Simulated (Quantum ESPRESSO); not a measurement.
# GaN (F-43m): what a setting does to the phonons, part 4 of 5

Aim: how the phonons of GaN (F-43m) move with one setting, and at what cost.

Quantum ESPRESSO 7.5; DFT LDA, scalar-relativistic, plane waves, PseudoDojo norm-conserving pseudopotentials.

So far. Step 7 (Modes along a direction of q (1 0 0)): The field moves one mode, from 554 to 734 cm⁻¹; the others stay. Step 18 (Linear response at Γ, k mesh 12×12×12): The highest optical mode without the LO-TO term lies at 553.9 cm⁻¹, -0.0 from the run before. The relaxed cell has a = 4.453 Å (conventional setting).

## 20. Linear response at Γ, k mesh 16×16×16

It starts from a fresh copy of the ground state of step 19.

Contents of ph.in:

```
phonons
&INPUTPH
  prefix = 'x'
  outdir = './tmp'
  fildyn = 's.dyn'
  tr2_ph = 1.0d-18
  epsil  = .true.
/
0.000000000000 0.000000000000 0.000000000000
```

Started as:

```console
$ OMP_NUM_THREADS=1 mpirun -n 4 ph.x -nk 4 -in ph.in > ph.out
```

The log of the run:

```text
[banners, grids, parts of the stress and lines that vanish by symmetry left out]
[banner, memory and clock lines left out]
Program PHONON v.7.5

[...]
Exchange-correlation= PW
                           (   1   4   0   0   0   0   0)
[...]
kinetic-energy cut-off    =      84.0000  Ry
     charge density cut-off    =     336.0000  Ry
     convergence threshold     =      1.0E-18
[...]
Exchange-correlation= PW
                           (   1   4   0   0   0   0   0)
[...]
q = (   0.0000000   0.0000000   0.0000000 )
     25 Sym.Ops. (with q -> -q+G )
     G cutoff =  301.3298  (  15473 G-vectors)     FFT grid: ( 36, 36, 36)
     number of k points=   145
[...]
Mode symmetry, T_d (-43m)  point group:
[...]
Dielectric constant
[...]
End of electric fields calculation
          Dielectric constant in cartesian axis
          (       5.753962699       0.000000000       0.000000000 )
[...]
Ey  (        0.00000        2.64539       -0.00000 )
      Ez  (        0.00000       -0.00000        2.64539 )
           atom    2  N     Mean Z*:       -2.64527
      Ex  (       -2.64527        0.00000        0.00000 )
      Ey  (        0.00000       -2.64527       -0.00000 )
      Ez  (        0.00000        0.00000       -2.64527 )
          Effective charges Sum: Mean:        0.00012
[...]
Effective charges (d Force / dE) in cartesian axis with asr applied:
           atom    1  Ga    Mean Z*:        2.64533
[...]
atom    2  N     Mean Z*:       -2.64533
[...]
q = (    0.000000000   0.000000000   0.000000000 )
[...]
freq (    1) =       0.051011 [THz] =       1.701547 [cm-1]
     freq (    2) =       0.051011 [THz] =       1.701547 [cm-1]
     freq (    3) =       0.051011 [THz] =       1.701547 [cm-1]
     freq (    4) =      16.604490 [THz] =     553.866160 [cm-1]
     freq (    5) =      16.604490 [THz] =     553.866160 [cm-1]
     freq (    6) =      16.604490 [THz] =     553.866160 [cm-1]
[...]
Mode symmetry, T_d (-43m)  point group:
     freq (   1-   3) =          1.7  [cm-1]   --> T_2  G_15 P_4   I+R
     freq (   4-   6) =        553.9  [cm-1]   --> T_2  G_15 P_4   I+R
```

Elapsed: 3.9 min, on 4 MPI ranks of Intel Xeon Platinum 8488C (Sapphire Rapids), shared host; 16 min of CPU time.

The highest optical mode without the LO-TO term lies at 553.9 cm⁻¹, +0.0 from the run before.

## 21. The series together: k divisions

No sum rule. Series, by row:

| k divisions (longest) | mode 1 (cm⁻¹) | mode 2 (cm⁻¹) | mode 3 (cm⁻¹) | mode 4 (cm⁻¹) | mode 5 (cm⁻¹) | mode 6 (cm⁻¹) | mean ε∞ | pressure (GPa) | CPU time (s) |
| --- | --- | --- | --- | --- | --- | --- | --- | --- | --- |
| 2 | 1.93 | 1.93 | 1.93 | 560.8 | 560.8 | 560.8 | 34.29 | 3.4 | 49.1 |
| 3 | -0.93 | -0.93 | -0.93 | 554.7 | 554.7 | 554.7 | 12.81 | 0.35 | 43.4 |
| 4 | 2.52 | 2.52 | 2.52 | 554.2 | 554.2 | 554.2 | 8.409 | -0.05 | 69.4 |
| 6 | 3.2 | 3.2 | 3.2 | 553.9 | 553.9 | 553.9 | 6.305 | -0.03 | 122.3 |
| 8 | 2.47 | 2.47 | 2.47 | 553.9 | 553.9 | 553.9 | 5.894 | 0 | 226.5 |
| 12 | -3.64 | -3.64 | -3.64 | 553.9 | 553.9 | 553.9 | 5.765 | 0.01 | 495.6 |
| 16 | 1.7 | 1.7 | 1.7 | 553.9 | 553.9 | 553.9 | 5.754 | 0.01 | 1001 |

Shifts of the modes along the series. Frequency less that of the tightest run, optical mode 1 against k divisions:

```csv
k divisions,"frequency less that of the tightest run, optical mode 1 (cm⁻¹)"
2.00,6.91
3.00,0.87
4.00,0.29
6.00,0.03
8.00,0.01
12.00,0
16.00,0
```

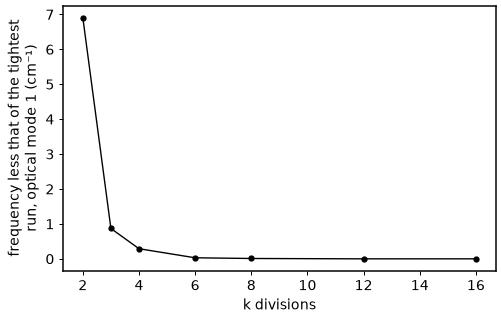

Frequency less that of the tightest run, optical mode 1 against k divisions.

The optical modes lie up to 6.9 cm⁻¹ from the reference run of the series, and 0.00 cm⁻¹ in the run next to it. These are the frequencies of ph.x before the sum rule.

## 22. Zone-centre response, tr2_ph 1e-08

tr2_ph bounds the squared change of the induced potential; errors in the frequencies go with its root.

It starts from a fresh copy of the ground state of step 4.

ph.in: that of step 20 with these lines changed.

```diff
@@ -5,3 +5,3 @@
   fildyn = 's.dyn'
-  tr2_ph = 1.0d-18
+  tr2_ph = 1.0d-08
   epsil  = .true.
```

The log of the run:

```text
[banners, grids, parts of the stress and lines that vanish by symmetry left out]
[banner, memory and clock lines left out]
Program PHONON v.7.5

[...]
Exchange-correlation= PW
                           (   1   4   0   0   0   0   0)
[...]
kinetic-energy cut-off    =      84.0000  Ry
     charge density cut-off    =     336.0000  Ry
     convergence threshold     =      1.0E-08
[...]
Exchange-correlation= PW
                           (   1   4   0   0   0   0   0)
[...]
q = (   0.0000000   0.0000000   0.0000000 )
     25 Sym.Ops. (with q -> -q+G )
     G cutoff =  301.3298  (  15473 G-vectors)     FFT grid: ( 36, 36, 36)
     number of k points=    72
[...]
Mode symmetry, T_d (-43m)  point group:
[...]
Dielectric constant
[...]
End of electric fields calculation
          Dielectric constant in cartesian axis
          (       5.773174277       0.000000000      -0.000000000 )
[...]
Ey  (       -0.00000        5.11062        0.00000 )
      Ez  (        0.00000        0.00000        5.11062 )
           atom    2  N     Mean Z*:       -2.71563
      Ex  (       -2.71563        0.00000       -0.00000 )
      Ey  (        0.00000       -2.71563        0.00000 )
      Ez  (       -0.00000        0.00000       -2.71563 )
          Effective charges Sum: Mean:        2.39498
[...]
Effective charges (d Force / dE) in cartesian axis with asr applied:
           atom    1  Ga    Mean Z*:        3.91313
[...]
atom    2  N     Mean Z*:       -3.91313
[...]
q = (    0.000000000   0.000000000   0.000000000 )
[...]
freq (    1) =     -21.909975 [THz] =    -730.838082 [cm-1]
     freq (    2) =     -21.909975 [THz] =    -730.838082 [cm-1]
     freq (    3) =     -21.909975 [THz] =    -730.838082 [cm-1]
     freq (    4) =      10.495753 [THz] =     350.100635 [cm-1]
     freq (    5) =      10.495753 [THz] =     350.100635 [cm-1]
     freq (    6) =      10.495753 [THz] =     350.100635 [cm-1]
[...]
Mode symmetry, T_d (-43m)  point group:
     freq (   1-   3) =       -730.8  [cm-1]   --> T_2  G_15 P_4   I+R
     freq (   4-   6) =        350.1  [cm-1]   --> T_2  G_15 P_4   I+R
```

Wall time 43 s (4 MPI ranks); 2.9 min of CPU time.

## 23. Linear response at Γ, tr2_ph 1e-10

It starts from a fresh copy of the ground state of step 4.

ph.in: that of step 22 with these lines changed.

```diff
@@ -5,3 +5,3 @@
   fildyn = 's.dyn'
-  tr2_ph = 1.0d-08
+  tr2_ph = 1.0d-10
   epsil  = .true.
```

The log of the run:

```text
[banners, grids, parts of the stress and lines that vanish by symmetry left out]
[banner, memory and clock lines left out]
Program PHONON v.7.5

[...]
Exchange-correlation= PW
                           (   1   4   0   0   0   0   0)
[...]
kinetic-energy cut-off    =      84.0000  Ry
     charge density cut-off    =     336.0000  Ry
     convergence threshold     =      1.0E-10
[...]
Exchange-correlation= PW
                           (   1   4   0   0   0   0   0)
[...]
q = (   0.0000000   0.0000000   0.0000000 )
     25 Sym.Ops. (with q -> -q+G )
     G cutoff =  301.3298  (  15473 G-vectors)     FFT grid: ( 36, 36, 36)
     number of k points=    72
[...]
Mode symmetry, T_d (-43m)  point group:
[...]
Dielectric constant
[...]
End of electric fields calculation
          Dielectric constant in cartesian axis
          (       5.765209789       0.000000000       0.000000000 )
[...]
Ey  (       -0.00000        2.65810        0.00000 )
      Ez  (       -0.00000        0.00000        2.65810 )
           atom    2  N     Mean Z*:       -2.65631
      Ex  (       -2.65631        0.00000        0.00000 )
      Ey  (        0.00000       -2.65631       -0.00000 )
      Ez  (        0.00000       -0.00000       -2.65631 )
          Effective charges Sum: Mean:        0.00178
[...]
Effective charges (d Force / dE) in cartesian axis with asr applied:
           atom    1  Ga    Mean Z*:        2.65721
[...]
atom    2  N     Mean Z*:       -2.65721
[...]
q = (    0.000000000   0.000000000   0.000000000 )
[...]
freq (    1) =      -4.940808 [THz] =    -164.807599 [cm-1]
     freq (    2) =      -4.940808 [THz] =    -164.807599 [cm-1]
     freq (    3) =      -4.940808 [THz] =    -164.807599 [cm-1]
     freq (    4) =      16.211051 [THz] =     540.742445 [cm-1]
     freq (    5) =      16.211051 [THz] =     540.742445 [cm-1]
     freq (    6) =      16.211051 [THz] =     540.742445 [cm-1]
[...]
Mode symmetry, T_d (-43m)  point group:
     freq (   1-   3) =       -164.8  [cm-1]   --> T_2  G_15 P_4   I+R
     freq (   4-   6) =        540.7  [cm-1]   --> T_2  G_15 P_4   I+R
```

Elapsed: 62 s, on 4 MPI ranks; 4.1 min of CPU time.

## 24. Linear response at Γ, tr2_ph 1e-12

It starts from a fresh copy of the ground state of step 4.

ph.in: that of step 23 with these lines changed.

```diff
@@ -5,3 +5,3 @@
   fildyn = 's.dyn'
-  tr2_ph = 1.0d-10
+  tr2_ph = 1.0d-12
   epsil  = .true.
```

The log of the run:

```text
[banners, grids, parts of the stress and lines that vanish by symmetry left out]
[banner, memory and clock lines left out]
Program PHONON v.7.5

[...]
Exchange-correlation= PW
                           (   1   4   0   0   0   0   0)
[...]
kinetic-energy cut-off    =      84.0000  Ry
     charge density cut-off    =     336.0000  Ry
     convergence threshold     =      1.0E-12
[...]
Exchange-correlation= PW
                           (   1   4   0   0   0   0   0)
[...]
q = (   0.0000000   0.0000000   0.0000000 )
     25 Sym.Ops. (with q -> -q+G )
     G cutoff =  301.3298  (  15473 G-vectors)     FFT grid: ( 36, 36, 36)
     number of k points=    72
[...]
Mode symmetry, T_d (-43m)  point group:
[...]
Dielectric constant
[...]
End of electric fields calculation
          Dielectric constant in cartesian axis
          (       5.764299426      -0.000000000      -0.000000000 )
[...]
Ey  (       -0.00000        2.64718        0.00000 )
      Ez  (       -0.00000        0.00000        2.64718 )
           atom    2  N     Mean Z*:       -2.64449
      Ex  (       -2.64449        0.00000        0.00000 )
      Ey  (        0.00000       -2.64449        0.00000 )
      Ez  (       -0.00000        0.00000       -2.64449 )
          Effective charges Sum: Mean:        0.00269
[...]
Effective charges (d Force / dE) in cartesian axis with asr applied:
           atom    1  Ga    Mean Z*:        2.64583
[...]
atom    2  N     Mean Z*:       -2.64583
[...]
q = (    0.000000000   0.000000000   0.000000000 )
[...]
freq (    1) =       0.455409 [THz] =      15.190802 [cm-1]
     freq (    2) =       0.455409 [THz] =      15.190802 [cm-1]
     freq (    3) =       0.455409 [THz] =      15.190802 [cm-1]
     freq (    4) =      16.618553 [THz] =     554.335257 [cm-1]
     freq (    5) =      16.618553 [THz] =     554.335257 [cm-1]
     freq (    6) =      16.618553 [THz] =     554.335257 [cm-1]
[...]
Mode symmetry, T_d (-43m)  point group:
     freq (   1-   3) =         15.2  [cm-1]   --> T_2  G_15 P_4   I+R
     freq (   4-   6) =        554.3  [cm-1]   --> T_2  G_15 P_4   I+R
```

Wall time 73 s (4 MPI ranks).

## 25. Linear response at Γ, tr2_ph 1e-14

It starts from a fresh copy of the ground state of step 4.

ph.in: that of step 24 with these lines changed.

```diff
@@ -5,3 +5,3 @@
   fildyn = 's.dyn'
-  tr2_ph = 1.0d-12
+  tr2_ph = 1.0d-14
   epsil  = .true.
```

The log of the run:

```text
[banners, grids, parts of the stress and lines that vanish by symmetry left out]
[banner, memory and clock lines left out]
Program PHONON v.7.5

[...]
Exchange-correlation= PW
                           (   1   4   0   0   0   0   0)
[...]
kinetic-energy cut-off    =      84.0000  Ry
     charge density cut-off    =     336.0000  Ry
     convergence threshold     =      1.0E-14
[...]
Exchange-correlation= PW
                           (   1   4   0   0   0   0   0)
[...]
q = (   0.0000000   0.0000000   0.0000000 )
     25 Sym.Ops. (with q -> -q+G )
     G cutoff =  301.3298  (  15473 G-vectors)     FFT grid: ( 36, 36, 36)
     number of k points=    72
[...]
Mode symmetry, T_d (-43m)  point group:
[...]
Dielectric constant
[...]
End of electric fields calculation
          Dielectric constant in cartesian axis
          (       5.764454908      -0.000000000       0.000000000 )
[...]
Ey  (        0.00000        2.64525       -0.00000 )
      Ez  (        0.00000       -0.00000        2.64525 )
           atom    2  N     Mean Z*:       -2.64571
      Ex  (       -2.64571        0.00000        0.00000 )
      Ey  (        0.00000       -2.64571       -0.00000 )
      Ez  (        0.00000        0.00000       -2.64571 )
          Effective charges Sum: Mean:       -0.00046
[...]
Effective charges (d Force / dE) in cartesian axis with asr applied:
           atom    1  Ga    Mean Z*:        2.64548
[...]
atom    2  N     Mean Z*:       -2.64548
[...]
q = (    0.000000000   0.000000000   0.000000000 )
[...]
freq (    1) =      -0.098350 [THz] =      -3.280603 [cm-1]
     freq (    2) =      -0.098350 [THz] =      -3.280603 [cm-1]
     freq (    3) =      -0.098350 [THz] =      -3.280603 [cm-1]
     freq (    4) =      16.605133 [THz] =     553.887620 [cm-1]
     freq (    5) =      16.605133 [THz] =     553.887620 [cm-1]
     freq (    6) =      16.605133 [THz] =     553.887620 [cm-1]
[...]
Mode symmetry, T_d (-43m)  point group:
     freq (   1-   3) =         -3.3  [cm-1]   --> T_2  G_15 P_4   I+R
     freq (   4-   6) =        553.9  [cm-1]   --> T_2  G_15 P_4   I+R
```

The job ended after 90 s (4 MPI ranks; 6 min of CPU time).

## 26. Linear response at Γ, tr2_ph 1e-16

It starts from a fresh copy of the ground state of step 4.

ph.in: that of step 25 with these lines changed.

```diff
@@ -5,3 +5,3 @@
   fildyn = 's.dyn'
-  tr2_ph = 1.0d-14
+  tr2_ph = 1.0d-16
   epsil  = .true.
```

The log of the run:

```text
[banners, grids, parts of the stress and lines that vanish by symmetry left out]
[banner, memory and clock lines left out]
Program PHONON v.7.5

[...]
Exchange-correlation= PW
                           (   1   4   0   0   0   0   0)
[...]
kinetic-energy cut-off    =      84.0000  Ry
     charge density cut-off    =     336.0000  Ry
     convergence threshold     =      1.0E-16
[...]
Exchange-correlation= PW
                           (   1   4   0   0   0   0   0)
[...]
q = (   0.0000000   0.0000000   0.0000000 )
     25 Sym.Ops. (with q -> -q+G )
     G cutoff =  301.3298  (  15473 G-vectors)     FFT grid: ( 36, 36, 36)
     number of k points=    72
[...]
Mode symmetry, T_d (-43m)  point group:
[...]
Dielectric constant
[...]
End of electric fields calculation
          Dielectric constant in cartesian axis
          (       5.764474017      -0.000000000      -0.000000000 )
[...]
Ey  (        0.00000        2.64532        0.00000 )
      Ez  (       -0.00000        0.00000        2.64532 )
           atom    2  N     Mean Z*:       -2.64579
      Ex  (       -2.64579       -0.00000        0.00000 )
      Ey  (       -0.00000       -2.64579        0.00000 )
      Ez  (        0.00000       -0.00000       -2.64579 )
          Effective charges Sum: Mean:       -0.00048
[...]
Effective charges (d Force / dE) in cartesian axis with asr applied:
           atom    1  Ga    Mean Z*:        2.64555
[...]
atom    2  N     Mean Z*:       -2.64555
[...]
q = (    0.000000000   0.000000000   0.000000000 )
[...]
freq (    1) =      -0.063120 [THz] =      -2.105466 [cm-1]
     freq (    2) =      -0.063120 [THz] =      -2.105466 [cm-1]
     freq (    3) =      -0.063120 [THz] =      -2.105466 [cm-1]
     freq (    4) =      16.604454 [THz] =     553.864963 [cm-1]
     freq (    5) =      16.604454 [THz] =     553.864963 [cm-1]
     freq (    6) =      16.604454 [THz] =     553.864963 [cm-1]
[...]
Mode symmetry, T_d (-43m)  point group:
     freq (   1-   3) =         -2.1  [cm-1]   --> T_2  G_15 P_4   I+R
     freq (   4-   6) =        553.9  [cm-1]   --> T_2  G_15 P_4   I+R
```

Wall time 1.7 min (4 MPI ranks).

The highest optical mode without the LO-TO term lies at 553.9 cm⁻¹, -0.0 from the run before; 21 response iterations.

(Continued in part 5 of 5.)

[Host names and launcher messages were left out of these logs when they were recorded.]

[Logs are printed without paths, hosts, clocks, repeated set-up lines and the standing remarks that a program may print on its own settings, such as how far it seeks lower states.]

[Hosts, paths, dates, database ids (printed as entryN), source tags and the programs' standing remarks are cut or masked in the printed files.]
